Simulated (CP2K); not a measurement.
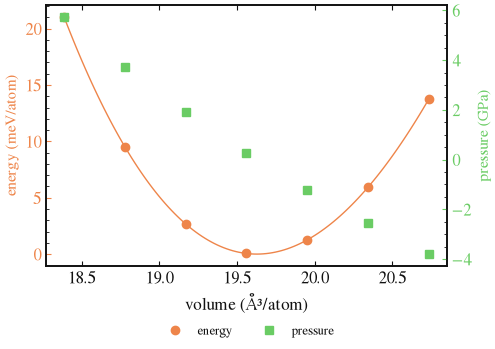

The picture above shows the energy and pressure against volume for AsP, space group R3m (No. 160).

Cell as given: a = 3.949 Å, b = 3.949 Å, c = 3.949 Å, α = 55.64°, β = 55.64°, γ = 55.64°; 2 atoms.

How it was computed, with CP2K 2026.2: DFT in Gaussian orbitals with a plane-wave density, no spin polarisation; energies at scaled volumes of the given cell, shape and fractions fixed, counted from the fit's minimum, third-order Birch-Murnaghan fit. Level: PBE.

k mesh 9×9×9; occupations Fermi–Dirac; smearing width 0.05 eV; potentials GTH PBE with UZH TZVP basis; density cutoff 6123 eV; program settings ngrids 4, basis sets As TZVP-MOLOPT-PBE-GTH-q5, basis sets P TZVP-MOLOPT-PBE-GTH-q5, cutoff ry 450 Ry, rel cutoff ry 60 Ry.

Question: What equilibrium volume and bulk modulus follow from the curve?

Answer: A third-order Birch–Murnaghan fit gives V0 = 19.63 Å³/atom, B0 = 77.2 GPa and B′ = 4.0.

Question: What does the pressure do across the range?

Answer: It falls from 5.74 GPa at volume 18.39 Å³/atom to −3.80 GPa at 20.73 Å³/atom, and changes sign near 19.63 Å³/atom.

Keep in mind: shape and atomic fractions are frozen while scaling, which makes layered, chain and framework solids too stiff.

Run time: the PBE equation of state behind this (2 atoms in its input) took 2.2 min (wall time) on one thread of Arm Neoverse V1. The host was shared, so the time is rough.
